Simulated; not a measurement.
## HfS2 (P-3m1): the HSE06 gap against the k mesh of the hybrid

Wanted: the cheapest k mesh of the hybrid that holds the HSE06 gap of HfS2 (P-3m1).

Program: the unnamed code. Level of theory: DFT, HSE06, plane waves, PAW; PAW set soft_1. Results are calculated unless marked as measured.

## 1. Set-up

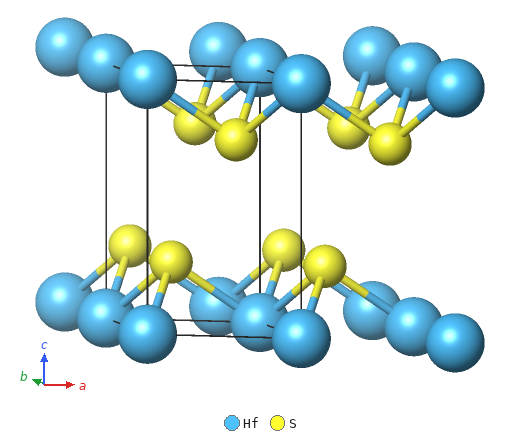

Start, viewed slightly off an axis; hafnium blue, sulfur yellow. 2×2×1 cells are drawn. Bonds to atoms that aren't drawn are left out. Some periodic images of atoms are drawn too.

Geometry: measured lattice cell, ions relaxed with PBE; the structure entry is the Materials Project's. The runs that relaxed it are not among those shown. Spin-orbit coupling is left out unless a step names it.

## 2. k mesh of the hybrid: 3×3×2

Contents of input.yaml:

```yaml
crystal:
  lattice:
    - [3.635, 0.0, 0.0]
    - [-1.8175, 3.148002, 0.0]
    - [0.0, 0.0, 5.85]
  atoms:
    - { symbol: Hf, position: [0.0, 0.0, 0.0] }
    - { symbol: S, position: [0.6666666667, 0.3333333333, 0.753059903] }
    - { symbol: S, position: [0.3333333333, 0.6666666667, 0.246940097] }
kpoints:
  mp_grid: { grid: [3, 3, 2] }
  band_path:
    path:
      - [0.0, 0.0, 0.0]
      - [0.50000002, -3.0e-08, 0.0]
      - [0.33333335, 0.33333329, 0.0]
      - [0.0, 0.0, 0.5]
      - [0.50000002, -3.0e-08, 0.5]
      - [0.33333335, 0.33333329, 0.5]
      - [0.033333335, 0.033333329, 0.0]
      - [0.0, 0.25, 0.25]
    npoints: 1
hamiltonian:
  xc: hse06
  pseudopotentials: { kind: paw, paw: { folder: soft_1 } }
scf:
  occupations: { method: fixed }
  n_extra_bands: 5
output:
  eigenvalues: true
```

Launch:

```sh
dft run input.yaml --threads 3 --pin off --max-ram 92160MiB --backend cuda --events-out ev --progress --plain --runs-dir out --devices 1 --max-vram 13GiB
```

Numbers of over 12 decimals in the logs are rounded to 6 here.

The program printed:

```text
scf.n_extra_bands = 5 over 19 filled bands (N_el = 38.0): the run solves 24 bands
exact exchange: scf.exx.singularity resolves to wigner_seitz, which cuts the screened interaction at the faces of the exchange supercell's Wigner-Seitz cell, so that each pair interacts once, at the shortest of its separations (the periodic images that this leaves out come, for a point-like exchange hole, to about 0.003 eV on a filled level). The cut falls within the interaction's reach, and what an exchange supercel [...]
GPUs: using 1 of 1 available (devices: 1).
Engine: dft, x86_64-unknown-linux-gnu
Pseudopotentials: kind: paw
Pseudopotential: Hf, paw, valence charge 26, recommended cutoff 420 eV (normal), soft_1/Hf.paw
Pseudopotential: S, paw, valence charge 6, recommended cutoff 420 eV (normal), soft_1/S.paw
Functional definition: HSE06
  parameter a = 0.25
  parameter omega = 0.11/bohr
  exchange = pbe_x - a*pbe_x_sr(omega) + a*exact_x_sr(omega)
  correlation = pbe_c
davidson cushion auto → on  (no smearing: the cushion is to keep the highest requested band from converging to the state above it; pin scf.eigensolver.cushion to override)
device memory: the entry about to start is reckoned to put 1.0 GiB on a device that reports 70.7 GiB free (of which the cap on the GPU budget leaves the run 13.0 GiB)
GPU FFT provider: cuFFT
GPU libraries: cuBLAS 13.8.2, cuFFT 12.4.0, cuSOLVER 12.3.4
Crystal: 3 atoms, lattice volume = 66.941 Å³
Basis set: ecut = 420 eV, 1315 PW (Γ)
Bands: 24, of which v1, the nominal top of the filled ones, is band 19 counted from 1 (18 counted from 0)
Symmetry: 12 space group operations
Space group: P-3m1 (ITA 164), of the structure as read, at distance tolerance 4.1e-5 Å
k-points: 6 of 18
Non-local potential: Hf, projectors of the file, l = 0: 3, l = 1: 2, l = 2: 2, l = 3: 3
Non-local potential: S, projectors of the file, l = 0: 2, l = 1: 2, l = 2: 1
PAW form: soft (Blöchl's): semilocal exchange-correlation on the pseudo side does not see the compensation charge
PAW frozen core: Hf, regenerated for the run's functional, and the local potential with it (the file was generated under x = pbe(κ = 0.804, μ = 0.219515), c = pbe(β = 0.066725))
PAW frozen core: S, regenerated for the run's functional, and the local potential with it (the file was generated under x = pbe(κ = 0.804, μ = 0.219515), c = pbe(β = 0.066725))
PAW one-centre angular grid: Hf, 590 points (default); XC on 64 Gauss nodes
PAW one-centre angular grid: S, 110 points (default); XC on 64 Gauss nodes
Initial density: superposition of atomic densities (chi_scale 0.1, normalization cell, long waves kept (reshape's long-wave potential 0.07 eV rms))
Initial wavefunctions: pseudopotential atomic-orbital guess
GPU buffer pool allocated for 25000 grid points (all kernels)
GPU transforms: local potential and band sums: pruned to the plane-wave sphere, on 25×25×40
Functional: x = pbe(κ = 0.804, μ = 0.219515), c = pbe(β = 0.066725), warm-up for x = pbe(κ = 0.804, μ = 0.219515) + 0.25 (exact − pbe) at short range (hse, ω = 0.207870 Å⁻¹), c = pbe(β = 0.066725); HSE06 as pw.x's `hse` composes it (authors' and Libxc's form: `xc: wpbeh`)
SCF iter   1: F=—  HF=-17532.092901 eV  |F-HF|=—  |Δ(HF+E_count)|=         —  Δρ=5.71e-2  dr2=6.19e0  ethr=1.00e-1  ⟨swp⟩=3.8  Hψ=404  notcnv=0
preconditioner: auto → none  [insulator: Δε(μ)=0.591 eV  Ē_g=12.925 eV  n_scr=22 (ndim 8)  ℏωp=24.9 eV  f_vac=0.023]
SCF iter   2: F=—  HF=-17532.258132 eV  |F-HF|=—  |Δ(HF+E_count)|=   1.65e-1  Δρ=4.97e-2  dr2=6.20e0  ethr=1.63e-2  ⟨swp⟩=4.2  Hψ=410  notcnv=0
iter 3 solved again at ethr=2.98e-4 eV; its pass at ethr=1.63e-2 eV (dr2=1.13e-1 eV) is discarded
SCF iter   3: F=—  HF=-17530.807423 eV  |F-HF|=—  |Δ(HF+E_count)|=    1.45e0  Δρ=1.70e-2  dr2=1.16e-1  ethr=2.98e-4  ⟨swp⟩=3.2  Hψ=728  notcnv=0
SCF iter   4: F=—  HF=-17530.806104 eV  |F-HF|=—  |Δ(HF+E_count)|=   1.32e-3  Δρ=5.06e-3  dr2=2.50e-2  ethr=2.98e-4  ⟨swp⟩=3.0  Hψ=387  notcnv=0
[...]
SCF iter   3: F=—  HF=-17532.468710 eV  |F-HF|=—  |Δ(HF+E_count)|=   3.04e-3  Δρ=8.43e-4  dr2=1.67e-3  ethr=2.56e-6  ⟨swp⟩=4.0  Hψ=528  notcnv=0
SCF iter   4: F=—  HF=-17532.482685 eV  |F-HF|=—  |Δ(HF+E_count)|=   1.40e-2  Δρ=8.70e-4  dr2=8.09e-4  ethr=7.32e-7  ⟨swp⟩=4.0  Hψ=564  notcnv=0
SCF iter   5: F=—  HF=-17532.482211 eV  |F-HF|=—  |Δ(HF+E_count)|=   4.74e-4  Δρ=9.59e-5  dr2=2.17e-5  ethr=7.32e-7  ⟨swp⟩=4.0  Hψ=472  notcnv=0
SCF iter   6: F=-17532.482378 eV  HF=-17532.482388 eV  |F-HF|=9.79e-6  |Δ(HF+E_count)|=   1.77e-4  Δρ=1.28e-4  dr2=1.30e-5  ethr=5.14e-9  ⟨swp⟩=5.2  Hψ=590  notcnv=0
SCF 2 stopped early in 6 iterations: F = -17532.482378 eV  dr2 = 1.30e-5
  greatest PAW one-centre occupation: 1.001 electrons in one spin orbital (limit 2), on the Hf atom at site 0 (counted from 0), in its partial waves of l = 0
hybrid outer 1: dexx = +1.530e-2 eV, tail = 1.05e-3 eV
GPU FFT provider: cuFFT
GPU libraries: cuBLAS 13.8.2, cuFFT 12.4.0, cuSOLVER 12.3.4
GPU buffer pool allocated for 25000 grid points (all kernels)
GPU transforms: local potential and band sums: pruned to the plane-wave sphere, on 25×25×40
Exchange kernel: α = 0.2500, screened, ω = 0.2079 Å⁻¹, Wigner–Seitz truncation, v(0) = 937.5190 eV·Å³, q-mesh 3×3×2, nearest image of the exchange supercell L = 10.90 Å, pair-density grid 15×15×24, without the augmentation charges, whose exchange is taken in its separable form by FFT convolution over the k-point mesh (sized by the pseudopotential files, 24×24×40 at the most), smooth part of the exact exchange by density-matrix convolution in up to 599.5 MiB of GPU memory as planned if the GPU has room (build and FFT work areas not counted)
Frozen-core exchange: fock
SCF iter   1: F=—  HF=-17532.482095 eV  |F-HF|=—  |Δ(HF+E_count)|=         —  Δρ=7.25e-5  dr2=6.27e-6  ethr=1.39e-5  ⟨swp⟩=2.0  Hψ=318  notcnv=0
preconditioner: auto → none  [insulator: Δε(μ)=2.032 eV  Ē_g=15.072 eV  n_scr=22 (ndim 8)  ℏωp=24.9 eV  f_vac=0.065]
SCF iter   2: F=—  HF=-17532.482098 eV  |F-HF|=—  |Δ(HF+E_count)|=   3.38e-6  Δρ=4.19e-5  dr2=2.07e-6  ethr=1.53e-8  ⟨swp⟩=4.0  Hψ=468  notcnv=0
iter 3 solved again at ethr=2.70e-10 eV; its pass at ethr=4.83e-9 eV (dr2=1.03e-7 eV) is discarded
SCF iter   3: F=—  HF=-17532.482098 eV  |F-HF|=—  |Δ(HF+E_count)|=   5.40e-7  Δρ=1.43e-5  dr2=1.40e-7  ethr=2.70e-10  ⟨swp⟩=2.5  Hψ=670  notcnv=0
SCF iter   4: F=-17532.482098 eV  HF=-17532.482098 eV  |F-HF|=8.75e-9  |Δ(HF+E_count)|=   2.68e-8  Δρ=2.62e-6  dr2=5.25e-8  ethr=2.70e-10  ⟨swp⟩=3.5  Hψ=376  notcnv=0
SCF 3 converged in 4 iterations: F = -17532.482098 eV  dr2 = 5.25e-8
hybrid outer 2: dexx = +2.326e-6 eV, tail = 1.70e-7 eV, Δε = 6.29e-3 eV (about 3.08e-4 eV left of the loop's levels)
device memory: the entry about to start is reckoned to put 0.4 GiB on a device that reports 62.3 GiB free (of which the cap on the GPU budget leaves the run 13.0 GiB)
NSCF: frozen V_eff on 8 k-points
hybrid SCF converged: 2 outer / 10 inner (+6 warm-up), last move |dexx| = 2.33e-6 eV, tail = 1.70e-7 eV
Stability not checked: this state was not tested for a lower state beside it, because the functional holds exact exchange (a hybrid, or Hartree-Fock), whose exchange loop this test does not read (fock_operator; see scf.lower_state_search)
Free energy (F): -17532.482098 eV
Frozen-core exchange: fock
Harris-Foulkes:  -17532.482098 eV  (|F-HF|=8.75e-9)
Internal energy: -17532.482098 eV  (E = F + TS)
E sigma→0 (E₀):  -17532.482098 eV
Fermi energy:    8.064061 eV
--- Per-component energies (eV) ---
  E_band       = -323.000592
  E_kinetic    = 612.155361
  E_local      = -9415.035996  (includes V_loc(G=0)·N_el)
  E_nonlocal   = 115.434479
  E_hartree    = 4465.772031
  E_xc         = -353.332137
  E_vxc        = -333.382668  (∫ρ·V_xc dr)
  E_exx        = -137.842253  (= α·E_x^exact, valence–valence)
  E_paw        = -8856.173050  (= ΣΔE_a)
  E_vpaw       = 41.959606  (= ΣTr[D̂ρ^β])
  E_aug_tail   = 0.000077  (compensation charges beyond the density's cutoff)
  E_ewald      = -3964.426145
  E_core_change = 0.965535  (= ΣΔE_core)
  E_smearing   = -0.000000  (= −TS)
  E_closure    = -0.000000  (closes the sum)
  Σ components = -17532.482098   (vs F -17532.482098, Δ=0.00e0)
--- Band table (eV; the first three rows and the last of 6) ---
  k-point 0: bands = [... 15 lower, 4.8618, 7.8583, 7.8583, 8.0641, 10.8695, 10.8695, 11.5554, 14.3570, ... 1 higher]
  k-point 1: bands = [... 15 lower, 4.9111, 6.0044, 7.7042, 7.7042, 10.8177, 10.8177, 11.8308, 14.8627, ... 1 higher]
  k-point 2: bands = [... 15 lower, 4.5599, 5.2322, 6.5637, 6.8300, 10.1999, 12.6145, 12.8929, 14.9643, ... 1 higher]
  k-point 5: bands = [... 15 lower, 3.8891, 5.4887, 5.9865, 5.9865, 11.7171, 12.3206, 12.3206, 15.2720, ... 1 higher]
```

Wall time 14 s (1 × NVIDIA H100 80GB HBM3 (shared by 6 runs) with 3 threads of AMD EPYC 7R13 (Zen 3), shared host); peak memory 1 GiB.

Numbers from this step:

```
gap                     : 1.780 eV
valence top at          : k = (0.033, 0.033, 0.000)
conduction bottom at    : L
least direct gap        : 2.775 eV
exact-exchange fraction : 0.25
```

The gap is indirect, with the least direct gap 1.00 eV higher.

## 3. k mesh of the hybrid: 6×6×2

Changes to input.yaml since step 2:

```diff
@@ -10,3 +10,3 @@
 kpoints:
-  mp_grid: { grid: [3, 3, 2] }
+  mp_grid: { grid: [6, 6, 2] }
   band_path:
```

The program printed:

```text
[...]
GPUs: using 1 of 1 available (devices: 1).
[...]
GPU FFT provider: cuFFT
GPU libraries: cuBLAS 13.8.2, cuFFT 12.4.0, cuSOLVER 12.3.4
Crystal: 3 atoms, lattice volume = 66.941 Å³
Basis set: ecut = 420 eV, 1315 PW (Γ)
Bands: 24, of which v1, the nominal top of the filled ones, is band 19 counted from 1 (18 counted from 0)
[... 1 set-up line as in the run before ...]
[...]
k-points: 14 of 72
[...]
Fermi energy:    8.018328 eV
[...]
--- Band table (eV; the first three rows and the last of 14) ---
  k-point 0: bands = [... 15 lower, 4.8655, 7.8602, 7.8602, 8.0183, 10.8557, 10.8557, 11.5659, 14.3624, ... 1 higher]
  k-point 1: bands = [... 15 lower, 4.9150, 5.9638, 7.7054, 7.7054, 10.8038, 10.8038, 11.8263, 14.8699, ... 1 higher]
  k-point 2: bands = [... 15 lower, 5.0270, 6.1728, 7.2225, 7.8900, 10.7079, 11.6485, 12.0217, 13.9779, ... 1 higher]
  k-point 13: bands = [... 15 lower, 3.8606, 5.4586, 5.9614, 5.9614, 11.7471, 12.3241, 12.3241, 15.2822, ... 1 higher]
[key lines of the parts left out:]
Free energy (F): -17532.646924 eV
```

The job ended after 18 s (1 × NVIDIA H100 80GB HBM3 (shared by 6 runs) with 3 threads; peak memory 1.1 GiB).

Numbers from this step:

```yaml
gap: 1.812 eV
valence_top_at: k = (0.033, 0.033, 0.000)
conduction_bottom_at: L
least_direct_gap: 2.805 eV
```

The gap is 1.812 eV, +0.031 eV from the run before at this level.

## 4. The series

Differences are against the last row; a negative gap means that bands overlap, and a run with a band path holds that path's time. Times are wall times on 1 × NVIDIA H100 80GB HBM3 (shared by 6 runs) with 3 threads of AMD EPYC 7R13 (Zen 3), shared host, good to a factor of about two.

```csv
k mesh of the hybrid,gap (eV),direct gap (eV),gap error (eV),energy error (meV/atom),irreducible k,time
3×3×2,1.780,2.775,−0.031,+54.9,6,14 s
6×6×2,1.812,2.805,+0.000,+0.0,14,18 s
```

## 5. Summary of results

```yaml
3x3x2: 1.780 eV
6x6x2: 1.812 eV
```

What this shows: The gap holds to 0.02 eV from 6×6×2 on, the last run itself, so the series does not show convergence. At 3×3×2 the gap is off by −0.031 eV and the energy by +55 meV/atom. The gap is read over the mesh and added points near the edges, so meshes differ mainly through the density and, for a hybrid, the exchange operator.

[Paths, hosts, dates, memory and timing lines, banners, echoed tables and standing remarks are left out of the program output.]

[Logs are printed without paths, hosts, clocks, repeated set-up lines and the standing remarks that a program may print on its own settings, such as how far it seeks lower states.]

[Runs of the session that timed out or met a known fault of the program may be left out.]

[Cells called generated may have been cut or substituted from an entry of the Crystallography Open Database or the Materials Project.]

[Hosts, paths, dates, database ids (printed as entryN), source tags and the programs' standing remarks are cut or masked in the printed files.]
